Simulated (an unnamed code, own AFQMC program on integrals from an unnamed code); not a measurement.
**HO+ (singlet): quantum Monte Carlo beside coupled cluster at distance O1–H2 = 1.957 Å, cc-pVDZ**

How near does AFQMC come to the top of the ladder for HO+ (singlet)?

Method: cc-pVDZ, frozen cores; program: unnamed code, Gaussian basis, and an in-house AFQMC program on its integrals; all values are calculated.

The runs, in order: Full CI; PBE (unrestricted); r2SCAN (unrestricted); CCSD(T) on RHF; PBE0 (unrestricted); B3LYP (unrestricted); wB97M-V (unrestricted); B2PLYP (unrestricted); Full CI in the symmetry of the determinant; Full CI; CCSDT(Q) on RHF; CCSDTQ on RHF; Phaseless AFQMC, CISD trial on RHF; Free-projection AFQMC, CISD trial on RHF; UHF; CCSD(T) on UHF; Full CI; Full CI (triplet); CCSDT(Q) on UHF; CCSDTQ on UHF; Phaseless AFQMC, CISD trial on UHF; Free-projection AFQMC, CISD trial on UHF.

7 further runs of the same task are left out: 7 that didn't finish.

## (1) The system

The geometry derives from a PBE0/def2-TZVP stationary point (not a proven minimum). One bond is set to the value named and the two fragments are kept rigid.

2 atoms, charge 1, spin multiplicity 1.

Atoms are counted from 1 here; the program's logs count them from 0.

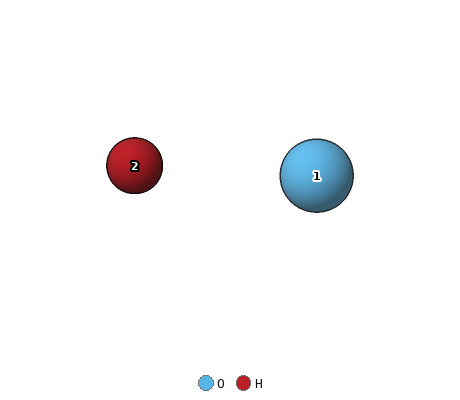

The geometry (oxygen blue, hydrogen red); atoms are numbered from 1 in the order of the file.

## (2) Full CI

Contents of in.yaml:

```yaml
crystal:
  periodic: [false, false, false]
  atoms:
    - {symbol: O, position_ang: [0.000000, 0.000000, 0.000000]}
    - {symbol: H, position_ang: [0.000000, 0.000000, 1.957000]}
basis:
  gaussian: {orbitals: cc-pVDZ}
total_charge: 1
correlation: {method: fci, electrons: outside_noble_gas}
```

Launch:

```
$ dft run in.yaml --threads 1 --pin off --events-out ev --progress --plain --max-ram 16896MiB --backend cuda --devices 0, --max-vram 18GiB
```

Output, cut to the lines that bear on the results:

```text
Functional definition: HF
  name "HF"
  cite "Fock, Z. Phys. 61, 126 (1930) doi:10.1007/BF01340294"
  parent pbe
[...]
269 factors; integrals over basis functions are off by at most 1.5e-7 eV
[...]
mean field -2033.24409276 eV, -74.7203422264 hartree, gradient 6.0e-7 eV, S^2 0.000000; 2 other end points of the search recorded, 0 dependent functions left out; unrestricted orbitals would lower it
[...]
unrestricted determinant -2035.79860514 eV, -74.8142188252 hartree, S^2 1.2174
1 core orbitals not correlated: weight in the atoms' cores, before any rotation towards them, 1.000 or more for the frozen orbitals, at most 0.000 for the correlated occupied ones
reference -2033.24409276 eV, -74.7203422264 hartree; 3, 3 occupied and 15, 15 virtual orbitals, 269 factors
state -2038.33847751 eV, -74.9075574132 hartree
Total energy: -2038.33847751 eV, -74.9075574132 hartree
```

It took 9.5 s on 1 × NVIDIA H100 80GB HBM3 with 1 thread of AMD EPYC 7R13 (Zen 3), shared host.

From the report: 166,400 determinants, symmetry A2.

## (3) PBE (unrestricted)

Edit in.yaml of step 2 so:

```diff
@@ -8,2 +8,4 @@
 total_charge: 1
-correlation: {method: fci, electrons: outside_noble_gas}
+magnetization: {spin_polarized: true, initial_magnetization: 0}
+hamiltonian: {xc: {name: PBE}}
+output: {orbitals: {seedname: orbitals}}
```

Launch:

```
$ dft run in.yaml --threads 1 --pin off --events-out ev --progress --plain --max-ram 5632MiB --backend cpu
```

Output, cut to the lines that bear on the results:

```text
Functional definition: PBE
  name "PBE"
  cite "Perdew, Burke & Ernzerhof, Phys. Rev. Lett. 77, 3865 (1996) doi:10.1103/PhysRevLett.77.3865"
  parent pbe
[...]
193 factors; their error is unknown
[...]
mean field -2042.27850045 eV, -75.0523505854 hartree, gradient 7.3e-6 eV, S^2 1.013144; 14 other end points of the search recorded, 0 dependent functions left out
reference -2042.27851729 eV, -75.0523512041 hartree; 4, 4 occupied and 15, 15 virtual orbitals, 193 factors
Total energy: -2042.27851729 eV, -75.0523512041 hartree
```

Wall time 1.2 s (1 thread of AMD EPYC 7R13 (Zen 3), shared host).

From the report: ⟨S²⟩ of the determinant 1.013 (pure singlet: 0.00). The determinant is far from a pure spin state, so its energy mixes those of several spin states (harmless only where they are near-degenerate, as at dissociation).

## (4) r2SCAN (unrestricted)

Edit in.yaml of step 3 so:

```diff
@@ -9,3 +9,2 @@
 magnetization: {spin_polarized: true, initial_magnetization: 0}
-hamiltonian: {xc: {name: PBE}}
-output: {orbitals: {seedname: orbitals}}
+hamiltonian: {xc: {name: r2SCAN}}
```

Same command.

Output, cut to the lines that bear on the results:

```text
Functional definition: r2SCAN
  name "r2SCAN"
  cite "Furness, Kaplan, Ning, Perdew & Sun, J. Phys. Chem. Lett. 11, 8208 (2020) doi:10.1021/acs.jpclett.0c02405"
  cite "Furness, Kaplan, Ning, Perdew & Sun, J. Phys. Chem. Lett. 11, 9248 (2020) doi:10.1021/acs.jpclett.0c03077"
  parent r2scan
[...]
193 factors; their error is unknown
[...]
mean field -2043.45962016 eV, -75.0957559341 hartree, gradient 2.5e-5 eV, S^2 1.118326; 9 other end points of the search recorded, 0 dependent functions left out
reference -2043.45962501 eV, -75.0957561125 hartree; 4, 4 occupied and 15, 15 virtual orbitals, 193 factors
Total energy: -2043.45962501 eV, -75.0957561125 hartree
```

It took 1.8 s on 1 thread of AMD EPYC 7R13 (Zen 3), shared host.

From the report: ⟨S²⟩ of the determinant 1.118 (pure singlet: 0.00). The determinant is far from a pure spin state, so its energy mixes those of several spin states (harmless only where they are near-degenerate, as at dissociation).

## (5) CCSD(T) on RHF

Edit in.yaml of step 4 so:

```diff
@@ -8,3 +8,3 @@
 total_charge: 1
-magnetization: {spin_polarized: true, initial_magnetization: 0}
-hamiltonian: {xc: {name: r2SCAN}}
+magnetization: {spin_polarized: false}
+correlation: {method: ccsd_t, electrons: outside_noble_gas, hamiltonian_folder: ham}
```

Launch:

```
$ dft run in.yaml --threads 1 --pin off --events-out ev --progress --plain --max-ram 16896MiB --backend cuda --devices 0, --max-vram 18GiB
```

Output, cut to the lines that bear on the results:

```text
Functional definition: HF
  name "HF"
  cite "Fock, Z. Phys. 61, 126 (1930) doi:10.1007/BF01340294"
  parent pbe
[...]
172 factors; integrals over basis functions are off by at most 1.1e-3 eV
[...]
mean field -2033.24409468 eV, -74.7203422973 hartree, gradient 5.9e-7 eV, S^2 0.000000; 3 other end points of the search recorded, 0 dependent functions left out; unrestricted orbitals would lower it
[...]
reference -2033.24409468 eV, -74.7203422973 hartree; 3, 3 occupied and 15, 15 virtual orbitals, 172 factors
second order -3.61084879 eV of doubles, -0.00000000 eV of singles
cycle   1  -4.43447775 eV  change   -1.1e-2 eV  update   1.3e-2
[...]
cycle  17  -4.58164033 eV  change   -3.7e-7 eV  update   1.2e-7
perturbative correction -0.27449799 eV, -0.0100876150 hartree
Total energy: -2038.10023300 eV, -74.8988020888 hartree
```

Run time: 3.4 s. Hardware: 1 × NVIDIA H100 80GB HBM3 with 1 thread of AMD EPYC 7R13 (Zen 3), shared host.

From the report: correlation -4.8561 eV; T1 0.041; largest double amplitude 0.40.

This run also writes the integrals to the folder ham.

## (6) PBE0 (unrestricted)

Contents of in.yaml:

```yaml
crystal:
  periodic: [false, false, false]
  atoms:
    - {symbol: O, position_ang: [0.000000, 0.000000, 0.000000]}
    - {symbol: H, position_ang: [0.000000, 0.000000, 1.957000]}
basis:
  gaussian: {orbitals: cc-pVDZ}
total_charge: 1
magnetization: {spin_polarized: true, initial_magnetization: 0}
hamiltonian: {xc: {name: PBE0}}
output: {orbitals: {seedname: orbitals}}
```

Launch:

```
$ dft run in.yaml --threads 1 --pin off --events-out ev --progress --plain --max-ram 5632MiB --backend cpu
```

Output, cut to the lines that bear on the results:

```text
Functional definition: PBE0
  name "PBE0"
  cite "Adamo & Barone, J. Chem. Phys. 110, 6158 (1999) doi:10.1063/1.478522"
  cite "Perdew, Burke & Ernzerhof, Phys. Rev. Lett. 77, 3865 (1996) doi:10.1103/PhysRevLett.77.3865"
  parent pbe
[...]
172 factors; integrals over basis functions are off by at most 1.1e-3 eV
[...]
mean field -2042.16658060 eV, -75.0482376068 hartree, gradient 1.7e-5 eV, S^2 1.077434; 9 other end points of the search recorded, 0 dependent functions left out
reference -2042.16659373 eV, -75.0482380894 hartree; 4, 4 occupied and 15, 15 virtual orbitals, 172 factors
Total energy: -2042.16659373 eV, -75.0482380894 hartree
```

Wall time 0.52 s (1 thread of AMD EPYC 7R13 (Zen 3), shared host).

From the report: ⟨S²⟩ of the determinant 1.077 (pure singlet: 0.00). The determinant is far from a pure spin state, so its energy mixes those of several spin states (harmless only where they are near-degenerate, as at dissociation).

## (7) B3LYP (unrestricted)

Edit in.yaml of step 6 so:

```diff
@@ -9,3 +9,2 @@
 magnetization: {spin_polarized: true, initial_magnetization: 0}
-hamiltonian: {xc: {name: PBE0}}
-output: {orbitals: {seedname: orbitals}}
+hamiltonian: {xc: {name: B3LYP}}
```

Same command.

Output, cut to the lines that bear on the results:

```text
Functional definition: B3LYP
  name "B3LYP"
  cite "Stephens, Devlin, Chabalowski & Frisch, J. Phys. Chem. 98, 11623 (1994) doi:10.1021/j100096a001"
  cite "Becke, Phys. Rev. A 38, 3098 (1988) doi:10.1103/PhysRevA.38.3098"
  cite "Lee, Yang & Parr, Phys. Rev. B 37, 785 (1988) doi:10.1103/PhysRevB.37.785"
  cite "Vosko, Wilk & Nusair, Can. J. Phys. 58, 1200 (1980) doi:10.1139/p80-159"
[...]
172 factors; integrals over basis functions are off by at most 1.1e-3 eV
[...]
mean field -2044.35234071 eV, -75.1285628093 hartree, gradient 5.8e-6 eV, S^2 1.066565; 9 other end points of the search recorded, 0 dependent functions left out
reference -2044.35246890 eV, -75.1285675201 hartree; 4, 4 occupied and 15, 15 virtual orbitals, 172 factors
Total energy: -2044.35246890 eV, -75.1285675201 hartree
```

It took 0.64 s on 1 thread of AMD EPYC 7R13 (Zen 3), shared host.

From the report: ⟨S²⟩ of the determinant 1.067 (pure singlet: 0.00). The determinant is far from a pure spin state, so its energy mixes those of several spin states (harmless only where they are near-degenerate, as at dissociation).

## (8) wB97M-V (unrestricted)

Edit in.yaml of step 7 so:

```diff
@@ -9,2 +9,3 @@
 magnetization: {spin_polarized: true, initial_magnetization: 0}
-hamiltonian: {xc: {name: B3LYP}}
+hamiltonian: {xc: {name: wB97M-V}}
+output: {orbitals: {seedname: orbitals}}
```

The command is unchanged.

Output, cut to the lines that bear on the results:

```text
Functional definition: wB97M-V
  name "wB97M-V"
  cite "Mardirossian & Head-Gordon, J. Chem. Phys. 144, 214110 (2016) doi:10.1063/1.4952647"
  cite "Becke, J. Chem. Phys. 107, 8554 (1997) doi:10.1063/1.475007"
  cite "Vydrov & Van Voorhis, J. Chem. Phys. 133, 244103 (2010) doi:10.1063/1.3521275"
  # Of w^i u^j: cxij and so on, Table III.
[...]
  gx(w, u) = 1 - cx + cx01*u + cx10*w
[...]
172 factors; integrals over basis functions are off by at most 1.1e-3 eV
45 factors; integrals over basis functions are off by at most 1.1e-4 eV
[...]
mean field -2043.46775746 eV, -75.0960549746 hartree, gradient 1.2e-5 eV, S^2 1.001502; 6 other end points of the search recorded, 0 dependent functions left out
reference -2043.46777384 eV, -75.0960555763 hartree; 4, 4 occupied and 15, 15 virtual orbitals, 172 factors
Total energy: -2043.46777384 eV, -75.0960555763 hartree
```

It took 1.2 s on 1 thread of AMD EPYC 7R13 (Zen 3), shared host.

From the report: ⟨S²⟩ of the determinant 1.002 (pure singlet: 0.00). The determinant is far from a pure spin state, so its energy mixes those of several spin states (harmless only where they are near-degenerate, as at dissociation).

## (9) B2PLYP (unrestricted)

Edit in.yaml of step 8 so:

```diff
@@ -9,3 +9,3 @@
 magnetization: {spin_polarized: true, initial_magnetization: 0}
-hamiltonian: {xc: {name: wB97M-V}}
-output: {orbitals: {seedname: orbitals}}
+hamiltonian: {xc: {name: B2PLYP}}
+correlation: {electrons: outside_noble_gas}
```

The command is unchanged.

Output, cut to the lines that bear on the results:

```text
Functional definition: B2PLYP
  name "B2PLYP"
  cite "Grimme, J. Chem. Phys. 124, 034108 (2006) doi:10.1063/1.2148954"
  cite "Becke, Phys. Rev. A 38, 3098 (1988) doi:10.1103/PhysRevA.38.3098"
  cite "Lee, Yang & Parr, Phys. Rev. B 37, 785 (1988) doi:10.1103/PhysRevB.37.785"
[...]
172 factors; integrals over basis functions are off by at most 1.1e-3 eV
[...]
mean field -2041.54701044 eV, -75.0254688235 hartree, gradient 8.9e-7 eV, S^2 1.119787; 12 other end points of the search recorded, 0 dependent functions left out
1 core orbitals not correlated: weight in the atoms' cores, before any rotation towards them, 1.000 or more for the frozen orbitals, at most 0.000 for the correlated occupied ones
reference -2041.54709227 eV, -75.0254718306 hartree; 3, 3 occupied and 15, 15 virtual orbitals, 172 factors
second order -3.75739042 eV of doubles, -0.00000000 eV of singles
Total energy: -2042.56158768 eV, -75.0627538493 hartree
```

It took 0.76 s on 1 thread of AMD EPYC 7R13 (Zen 3), shared host.

From the report: ⟨S²⟩ of the determinant 1.120 (pure singlet: 0.00). The determinant is far from a pure spin state, so its energy mixes those of several spin states (harmless only where they are near-degenerate, as at dissociation).

## (10) Full CI in the symmetry of the determinant

Contents of in.yaml:

```yaml
crystal:
  periodic: [false, false, false]
  atoms:
    - {symbol: O, position_ang: [0.000000, 0.000000, 0.000000]}
    - {symbol: H, position_ang: [0.000000, 0.000000, 1.957000]}
basis:
  gaussian: {orbitals: cc-pVDZ, occupation: {up: {"A1": 3, "B1": 1}, down: {"A1": 3, "B1": 1}}}
total_charge: 1
correlation: {method: fci, electrons: outside_noble_gas}
```

Launch:

```
$ dft run in.yaml --threads 1 --pin off --events-out ev --progress --plain --max-ram 16896MiB --backend cuda --devices 0, --max-vram 18GiB
```

Output, cut to the lines that bear on the results:

```text
Functional definition: HF
  name "HF"
  cite "Fock, Z. Phys. 61, 126 (1930) doi:10.1007/BF01340294"
  parent pbe
[...]
269 factors; integrals over basis functions are off by at most 1.5e-7 eV
[...]
mean field -2033.24409276 eV, -74.7203422264 hartree, gradient 2.1e-6 eV, S^2 0.000000; 0 other end points of the search recorded, 0 dependent functions left out; unrestricted orbitals would lower it
[...]
unrestricted determinant -2035.79860514 eV, -74.8142188252 hartree, S^2 1.2174
1 core orbitals not correlated: weight in the atoms' cores, before any rotation towards them, 1.000 or more for the frozen orbitals, at most 0.000 for the correlated occupied ones
reference -2033.24409276 eV, -74.7203422264 hartree; 3, 3 occupied and 15, 15 virtual orbitals, 269 factors
state -2038.33847705 eV, -74.9075573963 hartree
Total energy: -2038.33847705 eV, -74.9075573963 hartree
```

It took 2.8 s on 1 × NVIDIA H100 80GB HBM3 with 1 thread of AMD EPYC 7R13 (Zen 3), shared host.

From the report: 166,656 determinants, symmetry A1.

## (11) Full CI

Contents of in.yaml:

```yaml
hamiltonian:
  integrals:
    folder: ../ham
correlation: {method: fci}
```

The command is unchanged.

Output:

```text
Functional definition: HF
  name "HF"
  cite "Fock, Z. Phys. 61, 126 (1930) doi:10.1007/BF01340294"
  parent pbe
  exchange = exact_x
  correlation = 0
reference -2033.24409468 eV, -74.7203422973 hartree; 3, 3 occupied and 15, 15 virtual orbitals, 172 factors
state -2038.33846605 eV, -74.9075569918 hartree
Total energy: -2038.33846605 eV, -74.9075569918 hartree
```

Run time: 4 s. Hardware: 1 × NVIDIA H100 80GB HBM3 with 1 thread of AMD EPYC 7R13 (Zen 3), shared host.

From the report: 166,400 determinants.

## (12) CCSDT(Q) on RHF

Contents of in.yaml:

```yaml
crystal:
  periodic: [false, false, false]
  atoms:
    - {symbol: O, position_ang: [0.000000, 0.000000, 0.000000]}
    - {symbol: H, position_ang: [0.000000, 0.000000, 1.957000]}
basis:
  gaussian: {orbitals: cc-pVDZ}
total_charge: 1
magnetization: {spin_polarized: false}
correlation: {method: ccsdt_q, electrons: outside_noble_gas}
```

The command is unchanged.

Output, cut to the lines that bear on the results:

```text
Functional definition: HF
  name "HF"
  cite "Fock, Z. Phys. 61, 126 (1930) doi:10.1007/BF01340294"
  parent pbe
[...]
269 factors; integrals over basis functions are off by at most 1.5e-7 eV
[...]
mean field -2033.24409276 eV, -74.7203422264 hartree, gradient 6.0e-7 eV, S^2 0.000000; 3 other end points of the search recorded, 0 dependent functions left out; unrestricted orbitals would lower it
[...]
reference -2033.24409276 eV, -74.7203422264 hartree; 3, 3 occupied and 15, 15 virtual orbitals, 269 factors
second order -3.61087533 eV of doubles, -0.00000000 eV of singles
cycle   1  -3.98650118 eV  change   -3.8e-1 eV  update   9.3e-2
[...]
cycle  29  -5.07816170 eV  change   -3.6e-7 eV  update   2.5e-7
perturbative correction -0.02206220 eV, -0.0008107710 hartree
WARN: these amplitudes may be one of several solutions (largest doubles amplitude 0.96, level shift 0.00 eV)
Total energy: -2038.34431665 eV, -74.9077719976 hartree
```

It took 3.3 s on 1 × NVIDIA H100 80GB HBM3 with 1 thread of AMD EPYC 7R13 (Zen 3), shared host.

From the report: correlation -5.1002 eV; T1 0.048; largest double amplitude 0.96. The report flags that the cluster equations may have other roots.

## (13) CCSDTQ on RHF

Edit in.yaml of step 12 so:

```diff
@@ -9,2 +9,2 @@
 magnetization: {spin_polarized: false}
-correlation: {method: ccsdt_q, electrons: outside_noble_gas}
+correlation: {method: ccsdtq, electrons: outside_noble_gas}
```

Same command.

Output, cut to the lines that bear on the results:

```text
Functional definition: HF
  name "HF"
  cite "Fock, Z. Phys. 61, 126 (1930) doi:10.1007/BF01340294"
  parent pbe
[...]
269 factors; integrals over basis functions are off by at most 1.5e-7 eV
[...]
mean field -2033.24409276 eV, -74.7203422264 hartree, gradient 6.0e-7 eV, S^2 0.000000; 3 other end points of the search recorded, 0 dependent functions left out; unrestricted orbitals would lower it
[...]
reference -2033.24409276 eV, -74.7203422264 hartree; 3, 3 occupied and 15, 15 virtual orbitals, 269 factors
second order -3.61087533 eV of doubles, -0.00000000 eV of singles
cycle   1  -3.98650120 eV  change   -3.8e-1 eV  update   9.3e-2
[...]
cycle  33  -5.09428677 eV  change   -4.8e-7 eV  update   1.6e-7
WARN: these amplitudes may be one of several solutions (largest doubles amplitude 0.98, level shift 0.00 eV)
Total energy: -2038.33837953 eV, -74.9075538123 hartree
```

Wall time 3.7 s (1 × NVIDIA H100 80GB HBM3 with 1 thread of AMD EPYC 7R13 (Zen 3), shared host).

From the report: correlation -5.0943 eV; T1 0.048; largest double amplitude 0.98. The report flags that the cluster equations may have other roots.

## (14) Phaseless AFQMC, CISD trial on RHF

It reads the integrals that the CCSD(T) run on this determinant wrote.

Launch:

```
$ afqmc ham --method phaseless --trial cisd --walkers 4000 --populations 20 --least-time 60 --time-step 0.005 --steps-per-block 50 --equilibration-blocks 40 --max-blocks 4000 --target-error 0.00029 --factor-cut 1e-05 --seed 8408 --release-times 0.24,0.51,0.99,1.62,2.4 --release-step 0.03 --release-every 3 --taylor-order 6
```

Output:

```text
orbitals 18  electrons 3 3  factors 100 of 172
reference energy -74.72034230 Eh
CCSD correlation -0.16837212 Eh in 17 cycles, weight of the determinant in the CISD state 0.7983
energy of the start -74.888706 Eh
 block  time / (1/Eh)  mean weight  energy / Eh
     1     0.250  0.9999  -74.888226
     2     0.500  1.0002  -74.889366
     3     0.750  1.0001  -74.890426
     4     1.000  1.0000  -74.890813
     5     1.250  0.9999  -74.891300
     6     1.500  1.0000  -74.892170
     7     1.750  0.9999  -74.892399
     8     2.000  0.9997  -74.892411
     9     2.250  0.9994  -74.892412
    10     2.500  1.0001  -74.893293
    13     3.250  1.0002  -74.894736
    19     4.750  0.9993  -74.894439
    25     6.250  0.9995  -74.897299
    31     7.750  1.0000  -74.899152
    37     9.250  1.0001  -74.898224
    43    10.750  0.9995  -74.898362
    49    12.250  1.0001  -74.903550
    55    13.750  1.0004  -74.902902
    61    15.250  1.0002  -74.901325
    67    16.750  0.9996  -74.900060
    73    18.250  0.9999  -74.900828
    79    19.750  0.9998  -74.902691
    85    21.250  1.0005  -74.903337
    91    22.750  0.9999  -74.904085
    97    24.250  0.9999  -74.901118
   103    25.750  1.0004  -74.900445
   109    27.250  1.0000  -74.900906
   115    28.750  0.9999  -74.900442
   121    30.250  1.0002  -74.898717
   127    31.750  1.0005  -74.907656
   133    33.250  0.9994  -74.903513
   139    34.750  1.0002  -74.902042
   145    36.250  0.9998  -74.905077
   151    37.750  0.9993  -74.902679
   157    39.250  0.9998  -74.901830
   163    40.750  1.0004  -74.899564
   169    42.250  1.0002  -74.901303
   175    43.750  1.0003  -74.903897
   181    45.250  0.9991  -74.900535
   187    46.750  1.0004  -74.901736
   193    48.250  0.9993  -74.903567
   199    49.750  1.0001  -74.901764
   205    51.250  1.0004  -74.901890
   211    52.750  1.0001  -74.900167
   217    54.250  1.0000  -74.902312
   223    55.750  0.9999  -74.902271
   229    57.250  0.9996  -74.902795
   235    58.750  0.9998  -74.903450
   241    60.250  0.9995  -74.902048
   247    61.750  1.0002  -74.903409
   253    63.250  0.9993  -74.901139
   259    64.750  1.0003  -74.900565
error from the spread of 20 populations
released: time / (1/Eh)  energy / Eh  error  mean overlap
  0.24  -74.902933  0.000182  1.0005
  0.51  -74.903369  0.000254  1.0000
  0.99  -74.903759  0.000249  1.0001
  1.62  -74.904558  0.000418  0.9960
  2.40  -74.905973  0.000884  0.9991
energy -74.902351 +/- 0.000185 Eh
```

Energy -2038.1968 ± 0.0050 eV. Caveats: constraint bias not in the error.

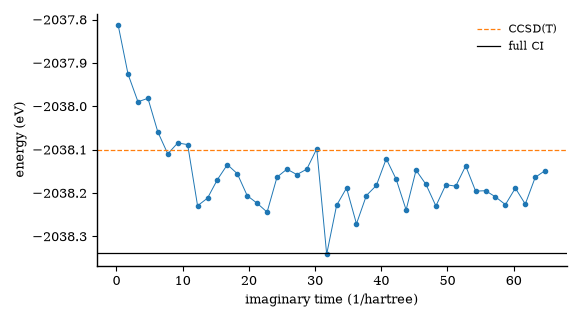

Block energies along the walk.

## (15) Free-projection AFQMC, CISD trial on RHF (settings varied)

It reads the integrals that the CCSD(T) run on this determinant wrote.

Launch:

```
$ afqmc ham --method free --trial cisd --walkers 50 --time-step 0.1 --max-blocks 60 --target-error 0.00116 --factor-cut 1e-05 --seed 9755 --times 0,1,2,3 --taylor-order 10
```

Output:

```text
orbitals 18  electrons 3 3  factors 100 of 172
reference energy -74.72034230 Eh
CCSD correlation -0.16837212 Eh in 17 cycles, weight of the determinant in the CISD state 0.7983
repeat  energy at the last time / Eh  error
    10  -74.898764  0.002935
    20  -74.899347  0.003627
    30  -74.900030  0.003309
    40  -74.899746  0.002742
    50  -74.900505  0.002412
    60  -74.902237  0.002267
time / (1/Eh)  energy / Eh  error  mean overlap
  0.00  -74.888976  0.000400  1.2576
  1.00  -74.898438  0.000573  1.2907
  2.00  -74.903048  0.001578  1.2777
  3.00  -74.902237  0.002267  1.3455
energy -74.902237 +/- 0.002267 Eh
```

Energy -2038.1937 ± 0.0617 eV. The run doesn't count as converged. Caveats: remainder of the start not in the error; phase noise grows fast; error above the target.

(Continued in part 2 of 2.)
